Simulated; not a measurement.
## CH4NOSb: molecular dynamics (part 1 of 2)

The run: molecular dynamics of CH4NOSb. Method and program: RKS PBE-d3bj/def2-SVP.

The geometry comes from this level: PBE0-D4/def2-TZVP. Figures and captions count atoms from 1; the log counts them from 0 in places.

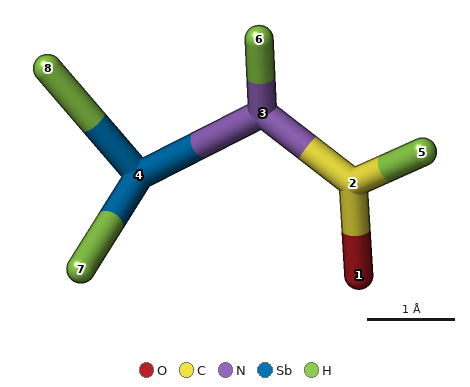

Figure 1. The starting structure (stick view, seen at a tilt; atoms are numbered from 1 in the order of the input). Sticks mark near contacts.

Summary:

- outcome: finished
- mean temperature over the second half: 302 K
- trajectory: 50 steps, 50 fs
- ensemble: nvt_nose_hoover
- temperature in the input: 500 K
- time step: 1 fs
- potential energy (last step): −11167.7549 eV
- mean-field energy (last step): −11167.5838 eV
- dispersion energy (last step): −0.1711 eV
- SCF solution under orbital rotations (last step): stable
- largest force (length of the vector) (last step): 3.202 eV/Å
- dipole moment (last step): 3.20 D
- hardware: 2 threads of Arm Neoverse V2, 23 GiB of memory available, shared host
- wall time: 58 s (CPU time 1.8 min)
- peak memory: 0.12 GiB

Remarks:

So short a trajectory is not equilibrated. The temperature stays far from the 500 K of the thermostat over the second half: the run isn't equilibrated.

Input:
```yaml
crystal:
  periodic: [false, false, false]
  atoms:
    - {symbol: O, position_ang: [-0.472496, 1.579517, -1.024375]}
    - {symbol: C, position_ang: [0.416243, 1.278498, -0.247622]}
    - {symbol: N, position_ang: [0.389212, 0.142662, 0.460235]}
    - {symbol: Sb, position_ang: [-1.322874, -0.975539, 0.133573]}
    - {symbol: H, position_ang: [1.296786, 1.925027, -0.082437]}
    - {symbol: H, position_ang: [1.166803, -0.095627, 1.054641]}
    - {symbol: H, position_ang: [-0.776930, -1.633427, -1.349773]}
    - {symbol: H, position_ang: [-0.604544, -2.278309, 0.999858]}
basis:
  gaussian: {orbitals: def2-SVP}
hamiltonian: {xc: {name: PBE}, dispersion: d3bj}
md: {timestep: 1 fs, n_steps: 50, ensemble: nvt_nose_hoover, temperature: 500, initial_velocities: maxwell_boltzmann, seed: 882}
```

Launched with:
```bash
dft run in.yaml --threads 2 --pin off --events-out ev --progress --plain --max-ram 4352MiB
```

What the program printed:
```
Functional definition: PBE
  name "PBE"
  cite "Perdew, Burke & Ernzerhof, Phys. Rev. Lett. 77, 3865 (1996) doi:10.1103/PhysRevLett.77.3865"
  parent pbe
  parameter kappa = 0.804
  parameter beta = 0.06672455060314922
  exchange = pbe_x(kappa = kappa, mu = beta*pi^2/3)
  correlation = pbe_c(beta = beta)
1021 factors; their error is unknown
mean field evaluation 1: about -11159.8559 eV, gradient 6.1e1 eV
mean field evaluation 2: about -11068.8270 eV, gradient 1.8e2 eV
mean field evaluation 4: about -11165.3391 eV, gradient 3.4e1 eV
mean field evaluation 8: about -11167.7349 eV, gradient 2.2e-1 eV
mean field evaluation 16: about -11167.7003 eV, gradient 6.7e-4 eV
mean field -11167.70028000 eV, -410.4054155508 hartree, gradient 2.4e-5 eV, S^2 0.000000; 0 other end points of the search recorded, 0 dependent functions left out
the calculation of the forces begins
reference -11167.70031235 eV, -410.4054167399 hartree; 24, 24 occupied and 64, 64 virtual orbitals, 1021 factors
md step     0: t =     0.00 fs  T =   500.0 K  F+E_penalty+E_count = -11167.87269820 eV  E_kin = 0.387780 eV  conserved = -11167.48491821 eV  (29 SCF iters)
these checks for a lower state are left out or cut short: starts, cluster_reference, orbital_swaps, neighbouring_geometries, increment
1021 factors; their error is unknown
mean field -11167.62075216 eV, -410.4024929568 hartree, gradient 9.5e-6 eV, S^2 0.000000; 0 other end points of the search recorded, 0 dependent functions left out
the calculation of the forces begins
reference -11167.62078441 eV, -410.4024941417 hartree; 24, 24 occupied and 64, 64 virtual orbitals, 1021 factors
md step     1: t =     1.00 fs  T =   404.2 K  F+E_penalty+E_count = -11167.79331624 eV  E_kin = 0.313461 eV  conserved = -11167.47985678 eV  (31 SCF iters, 3 dispersion substeps)
[... from here on the SCF iterations and repeated set-up lines of each step are left out, up to the last step ...]
md step     2: t =     2.00 fs  T =   297.6 K  F+E_penalty+E_count = -11167.70708632 eV  E_kin = 0.230834 eV  conserved = -11167.47626464 eV  (30 SCF iters, 3 dispersion substeps)
md step     3: t =     3.00 fs  T =   245.0 K  F+E_penalty+E_count = -11167.66792607 eV  E_kin = 0.190005 eV  conserved = -11167.47795870 eV  (32 SCF iters, 3 dispersion substeps)
md step     4: t =     4.00 fs  T =   230.6 K  F+E_penalty+E_count = -11167.65703184 eV  E_kin = 0.178808 eV  conserved = -11167.47830283 eV  (32 SCF iters, 3 dispersion substeps)
md step     5: t =     5.00 fs  T =   243.5 K  F+E_penalty+E_count = -11167.66583043 eV  E_kin = 0.188886 eV  conserved = -11167.47708410 eV  (31 SCF iters, 3 dispersion substeps)
md step     6: t =     6.00 fs  T =   298.2 K  F+E_penalty+E_count = -11167.70847517 eV  E_kin = 0.231299 eV  conserved = -11167.47740569 eV  (32 SCF iters, 3 dispersion substeps)
md step     7: t =     7.00 fs  T =   386.3 K  F+E_penalty+E_count = -11167.77890801 eV  E_kin = 0.299626 eV  conserved = -11167.47964711 eV  (31 SCF iters, 3 dispersion substeps)
md step     8: t =     8.00 fs  T =   462.3 K  F+E_penalty+E_count = -11167.84060799 eV  E_kin = 0.358525 eV  conserved = -11167.48263166 eV  (30 SCF iters, 3 dispersion substeps)
md step     9: t =     9.00 fs  T =   468.0 K  F+E_penalty+E_count = -11167.84599575 eV  E_kin = 0.362949 eV  conserved = -11167.48380255 eV  (31 SCF iters, 3 dispersion substeps)
md step    10: t =    10.00 fs  T =   386.9 K  F+E_penalty+E_count = -11167.77932133 eV  E_kin = 0.300044 eV  conserved = -11167.48022928 eV  (31 SCF iters, 3 dispersion substeps)
md step    11: t =    11.00 fs  T =   282.1 K  F+E_penalty+E_count = -11167.69361199 eV  E_kin = 0.218790 eV  conserved = -11167.47593816 eV  (31 SCF iters, 3 dispersion substeps)
md step    12: t =    12.00 fs  T =   223.0 K  F+E_penalty+E_count = -11167.64889668 eV  E_kin = 0.172941 eV  conserved = -11167.47721357 eV  (32 SCF iters, 3 dispersion substeps)
md step    13: t =    13.00 fs  T =   198.3 K  F+E_penalty+E_count = -11167.63130979 eV  E_kin = 0.153807 eV  conserved = -11167.47889714 eV  (32 SCF iters, 3 dispersion substeps)
md step    14: t =    14.00 fs  T =   179.7 K  F+E_penalty+E_count = -11167.61548075 eV  E_kin = 0.139384 eV  conserved = -11167.47763052 eV  (32 SCF iters, 3 dispersion substeps)
md step    15: t =    15.00 fs  T =   182.6 K  F+E_penalty+E_count = -11167.61611779 eV  E_kin = 0.141600 eV  conserved = -11167.47620366 eV  (32 SCF iters, 3 dispersion substeps)
md step    16: t =    16.00 fs  T =   230.8 K  F+E_penalty+E_count = -11167.65370739 eV  E_kin = 0.179005 eV  conserved = -11167.47658317 eV  (32 SCF iters, 3 dispersion substeps)
md step    17: t =    17.00 fs  T =   316.1 K  F+E_penalty+E_count = -11167.72202689 eV  E_kin = 0.245142 eV  conserved = -11167.47904609 eV  (32 SCF iters, 3 dispersion substeps)
md step    18: t =    18.00 fs  T =   391.6 K  F+E_penalty+E_count = -11167.78335440 eV  E_kin = 0.303722 eV  conserved = -11167.48217704 eV  (30 SCF iters, 3 dispersion substeps)
md step    19: t =    19.00 fs  T =   405.5 K  F+E_penalty+E_count = -11167.79381889 eV  E_kin = 0.314505 eV  conserved = -11167.48230460 eV  (32 SCF iters, 3 dispersion substeps)
md step    20: t =    20.00 fs  T =   362.3 K  F+E_penalty+E_count = -11167.75637725 eV  E_kin = 0.280968 eV  conserved = -11167.47884309 eV  (31 SCF iters, 3 dispersion substeps)
md step    21: t =    21.00 fs  T =   316.1 K  F+E_penalty+E_count = -11167.72008147 eV  E_kin = 0.245136 eV  conserved = -11167.47878568 eV  (31 SCF iters, 3 dispersion substeps)
md step    22: t =    22.00 fs  T =   273.0 K  F+E_penalty+E_count = -11167.68870162 eV  E_kin = 0.211714 eV  conserved = -11167.48119760 eV  (31 SCF iters, 3 dispersion substeps)
md step    23: t =    23.00 fs  T =   203.0 K  F+E_penalty+E_count = -11167.63223003 eV  E_kin = 0.157464 eV  conserved = -11167.47929216 eV  (31 SCF iters, 3 dispersion substeps)
md step    24: t =    24.00 fs  T =   135.6 K  F+E_penalty+E_count = -11167.57585788 eV  E_kin = 0.105202 eV  conserved = -11167.47542301 eV  (31 SCF iters, 3 dispersion substeps)
md step    25: t =    25.00 fs  T =   135.7 K  F+E_penalty+E_count = -11167.57481905 eV  E_kin = 0.105261 eV  conserved = -11167.47453399 eV  (31 SCF iters, 3 dispersion substeps)
md step    26: t =    26.00 fs  T =   218.9 K  F+E_penalty+E_count = -11167.64223864 eV  E_kin = 0.169753 eV  conserved = -11167.47775609 eV  (31 SCF iters, 3 dispersion substeps)
md step    27: t =    27.00 fs  T =   325.0 K  F+E_penalty+E_count = -11167.72895299 eV  E_kin = 0.252079 eV  conserved = -11167.48262046 eV  (31 SCF iters, 3 dispersion substeps)
md step    28: t =    28.00 fs  T =   365.9 K  F+E_penalty+E_count = -11167.76187988 eV  E_kin = 0.283766 eV  conserved = -11167.48448464 eV  (31 SCF iters, 3 dispersion substeps)
md step    29: t =    29.00 fs  T =   313.4 K  F+E_penalty+E_count = -11167.71623575 eV  E_kin = 0.243060 eV  conserved = -11167.48017739 eV  (31 SCF iters, 3 dispersion substeps)
md step    30: t =    30.00 fs  T =   239.5 K  F+E_penalty+E_count = -11167.65418044 eV  E_kin = 0.185714 eV  conserved = -11167.47599815 eV  (31 SCF iters, 3 dispersion substeps)
md step    31: t =    31.00 fs  T =   211.2 K  F+E_penalty+E_count = -11167.63387733 eV  E_kin = 0.163828 eV  conserved = -11167.47803232 eV  (30 SCF iters, 3 dispersion substeps)
md step    32: t =    32.00 fs  T =   205.6 K  F+E_penalty+E_count = -11167.63064294 eV  E_kin = 0.159483 eV  conserved = -11167.47958159 eV  (31 SCF iters, 3 dispersion substeps)
md step    33: t =    33.00 fs  T =   193.5 K  F+E_penalty+E_count = -11167.61931555 eV  E_kin = 0.150083 eV  conserved = -11167.47809181 eV  (31 SCF iters, 3 dispersion substeps)
md step    34: t =    34.00 fs  T =   194.5 K  F+E_penalty+E_count = -11167.61811973 eV  E_kin = 0.150879 eV  conserved = -11167.47654682 eV  (31 SCF iters, 3 dispersion substeps)
md step    35: t =    35.00 fs  T =   236.7 K  F+E_penalty+E_count = -11167.65026783 eV  E_kin = 0.183540 eV  conserved = -11167.47655127 eV  (31 SCF iters, 3 dispersion substeps)
md step    36: t =    36.00 fs  T =   318.0 K  F+E_penalty+E_count = -11167.71485417 eV  E_kin = 0.246628 eV  conserved = -11167.47874037 eV  (32 SCF iters, 3 dispersion substeps)
md step    37: t =    37.00 fs  T =   395.6 K  F+E_penalty+E_count = -11167.77736980 eV  E_kin = 0.306796 eV  conserved = -11167.48199941 eV  (31 SCF iters, 3 dispersion substeps)
md step    38: t =    38.00 fs  T =   415.8 K  F+E_penalty+E_count = -11167.79198324 eV  E_kin = 0.322473 eV  conserved = -11167.48198996 eV  (31 SCF iters, 3 dispersion substeps)
md step    39: t =    39.00 fs  T =   383.1 K  F+E_penalty+E_count = -11167.76202348 eV  E_kin = 0.297084 eV  conserved = -11167.47847096 eV  (31 SCF iters, 3 dispersion substeps)
md step    40: t =    40.00 fs  T =   349.5 K  F+E_penalty+E_count = -11167.73525883 eV  E_kin = 0.271054 eV  conserved = -11167.47871662 eV  (31 SCF iters, 3 dispersion substeps)
md step    41: t =    41.00 fs  T =   317.3 K  F+E_penalty+E_count = -11167.71132959 eV  E_kin = 0.246081 eV  conserved = -11167.48067251 eV  (31 SCF iters, 3 dispersion substeps)
md step    42: t =    42.00 fs  T =   261.8 K  F+E_penalty+E_count = -11167.66542262 eV  E_kin = 0.203014 eV  conserved = -11167.47864309 eV  (32 SCF iters, 3 dispersion substeps)
md step    43: t =    43.00 fs  T =   213.2 K  F+E_penalty+E_count = -11167.62397488 eV  E_kin = 0.165315 eV  conserved = -11167.47557893 eV  (32 SCF iters, 3 dispersion substeps)
md step    44: t =    44.00 fs  T =   223.2 K  F+E_penalty+E_count = -11167.63087338 eV  E_kin = 0.173112 eV  conserved = -11167.47533203 eV  (31 SCF iters, 3 dispersion substeps)
md step    45: t =    45.00 fs  T =   297.5 K  F+E_penalty+E_count = -11167.69036497 eV  E_kin = 0.230693 eV  conserved = -11167.47804405 eV  (31 SCF iters, 3 dispersion substeps)
md step    46: t =    46.00 fs  T =   386.8 K  F+E_penalty+E_count = -11167.76190702 eV  E_kin = 0.299999 eV  conserved = -11167.48135911 eV  (31 SCF iters, 3 dispersion substeps)
md step    47: t =    47.00 fs  T =   431.7 K  F+E_penalty+E_count = -11167.79618809 eV  E_kin = 0.334774 eV  conserved = -11167.48217543 eV  (30 SCF iters, 3 dispersion substeps)
md step    48: t =    48.00 fs  T =   420.9 K  F+E_penalty+E_count = -11167.78348670 eV  E_kin = 0.326403 eV  conserved = -11167.47922500 eV  (30 SCF iters, 3 dispersion substeps)
md step    49: t =    49.00 fs  T =   400.5 K  F+E_penalty+E_count = -11167.76530737 eV  E_kin = 0.310621 eV  conserved = -11167.47817210 eV  (30 SCF iters, 3 dispersion substeps)
these checks for a lower state are left out or cut short: starts, cluster_reference, orbital_swaps, neighbouring_geometries, increment
1021 factors; their error is unknown
mean field -11167.58375797 eV, -410.4011334452 hartree, gradient 1.7e-5 eV, S^2 0.000000; 0 other end points of the search recorded, 0 dependent functions left out
the calculation of the forces begins
reference -11167.58379045 eV, -410.4011346390 hartree; 24, 24 occupied and 64, 64 virtual orbitals, 1021 factors
1021 factors; their error is unknown
mean field evaluation 416: about -11159.6551 eV, gradient 6.1e1 eV
mean field -11167.58375797 eV, -410.4011334451 hartree, gradient 1.9e-5 eV, S^2 0.000000; 1 other end points of the search recorded, 0 dependent functions left out
the calculation of the forces begins
reference -11167.58379045 eV, -410.4011346390 hartree; 24, 24 occupied and 64, 64 virtual orbitals, 1021 factors
md step    50: t =    50.00 fs  T =   384.6 K  F+E_penalty+E_count = -11167.75483769 eV  E_kin = 0.298319 eV  conserved = -11167.48130750 eV  (30 SCF iters, 3 dispersion substeps)
```

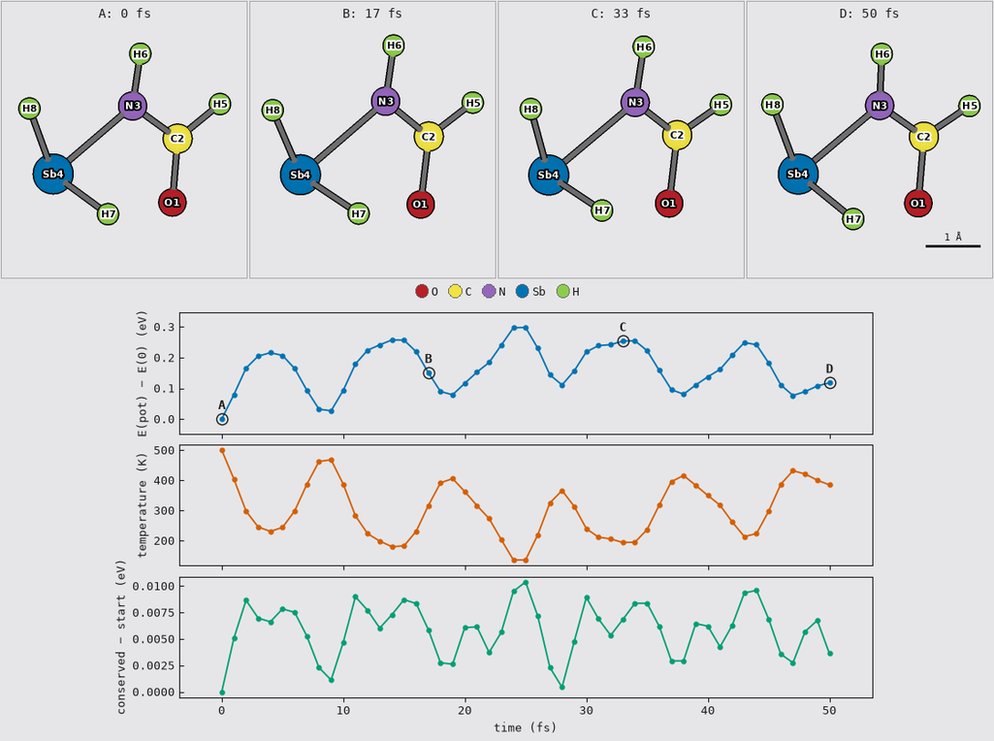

Figure 2. Frames of the molecular dynamics (ball-and-stick, seen at a tilt) above the curves, on which the letters mark them. The trajectory kept here has 51 frames over 50 fs. The temperature starts at 500 K, ranges from 136 to 500 K and averages 302 K over the second half. The potential energy ends 0.118 eV above its first value. The conserved quantity stays within 0.01 eV. After an unweighted best fit of the last frame on the first, the root-mean-square displacement is 0.08 Å.

```
Total energy: -11167.75487018 eV, -410.4074217028 hartree
Atom 0 at    -0.478141     1.600923    -1.038502 Å, force     1.347237    -0.559985     1.348400 eV/Å
Atom 1 at     0.447560     1.296470    -0.223720 Å, force    -1.588253     1.498587    -2.341409 eV/Å
Atom 2 at     0.416861     0.153338     0.450699 Å, force    -0.583029    -0.379039    -0.087292 eV/Å
Atom 3 at    -1.327627    -0.982105     0.133936 Å, force    -0.730094     0.504265    -0.868643 eV/Å
Atom 4 at     1.314726     2.013892    -0.136328 Å, force    -0.001325    -0.424171     0.400428 eV/Å
Atom 5 at     1.116105    -0.151366     1.089260 Å, force     1.168528    -0.129491     0.799130 eV/Å
Atom 6 at    -0.819309    -1.680087    -1.427683 Å, force     0.016263     0.071228     0.576673 eV/Å
Atom 7 at    -0.623064    -2.173853     1.125059 Å, force     0.370674    -0.581394     0.172714 eV/Å
Dipole moment:     0.284898    -0.370851     0.473714 e Å
```

Trajectory as extended XYZ (Å, eV, eV/Å), 25 of the 51 frames kept, from step=0 to step=50:
```
8
Properties=species:S:1:pos:R:3:forces:R:3 step=0 time_fs=0.0 energy=-11167.87270 temperature=500.0
O    -0.4725    1.5795   -1.0244   -0.9254   0.4008  -0.8622
C     0.4162    1.2785   -0.2476    0.2312  -0.0373   0.1828
N     0.3892    0.1427    0.4602    0.2944  -0.0662   0.2264
Sb   -1.3229   -0.9755    0.1336   -1.0371  -0.0206   0.0003
H     1.2968    1.9250   -0.0824    0.5688   0.3662   0.1395
H     1.1668   -0.0956    1.0546    0.5595  -0.2140   0.4621
H    -0.7769   -1.6334   -1.3498    0.1293  -0.1629  -0.3159
H    -0.6045   -2.2783    0.9999    0.1794  -0.2659   0.1671
8
Properties=species:S:1:pos:R:3:forces:R:3 step=2 time_fs=2.0 energy=-11167.70709 temperature=297.6
O    -0.4579    1.5739   -1.0139   -3.6630   1.3289  -3.1483
C     0.4001    1.2955   -0.2584    2.8943  -1.5966   2.5808
N     0.4050    0.1487    0.4606   -1.2842   0.3800  -0.8591
Sb   -1.3247   -0.9772    0.1331   -0.7302  -0.0242   0.6596
H     1.2938    1.9146   -0.1097    0.8270   0.6606   0.2288
H     1.1567   -0.0854    1.0436    1.6683  -0.4756   1.2846
H    -0.7852   -1.5976   -1.3408    0.2645  -0.3578  -0.6056
H    -0.6233   -2.3063    1.0445    0.0233   0.0847  -0.1408
```
